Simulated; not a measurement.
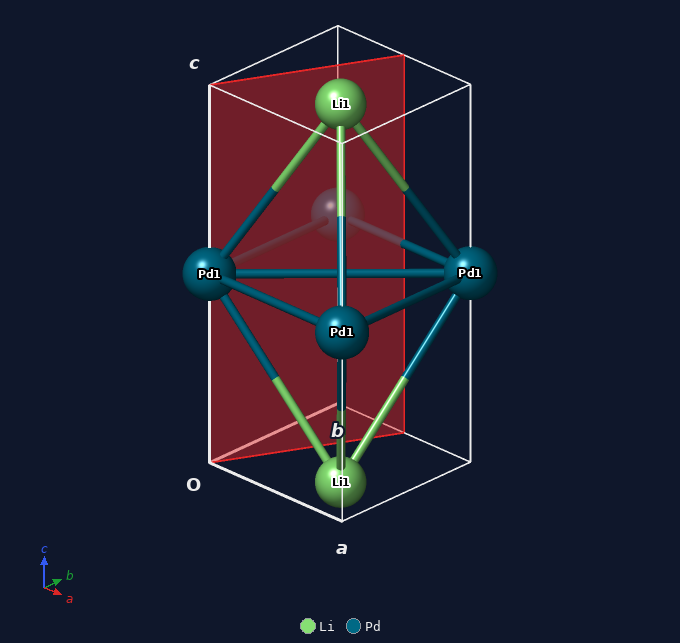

The shaded plane is a symmetry element of the crystal. Crystal: LiPd, a calculation's input that goes back to an entry of the Crystallography Open Database (an earlier step may have relaxed or displaced it). The drawing is computed from the coordinates (standard cell, symmetry found to 0.002 Å).

a = 2.767 Å, b = 2.767 Å, c = 4.149 Å, α = 90.00°, β = 90.00°, γ = 120.00°.

| atom | x | y | z |
| --- | --- | --- | --- |
| Li1 | 0.6667 | 0.3333 | 0.0000 |
| Pd1 | 0.0000 | 0.0000 | 0.5000 |

Is it a mirror or a glide plane, and what is the operation?

It is a mirror plane, parallel to (2 −1 0), through (0.300, 0.600, 1/2): x, y, z → −x+y, y, z.

Onto which atom does it carry each atom (up to whole multiples of a, b and c)?

Li1 → Li1, Pd1 → Pd1.

The r2SCAN single point behind this (2 atoms in its input) was stopped at its time limit after 39 s of wall time on one thread (processor not recorded). The program was a development build.
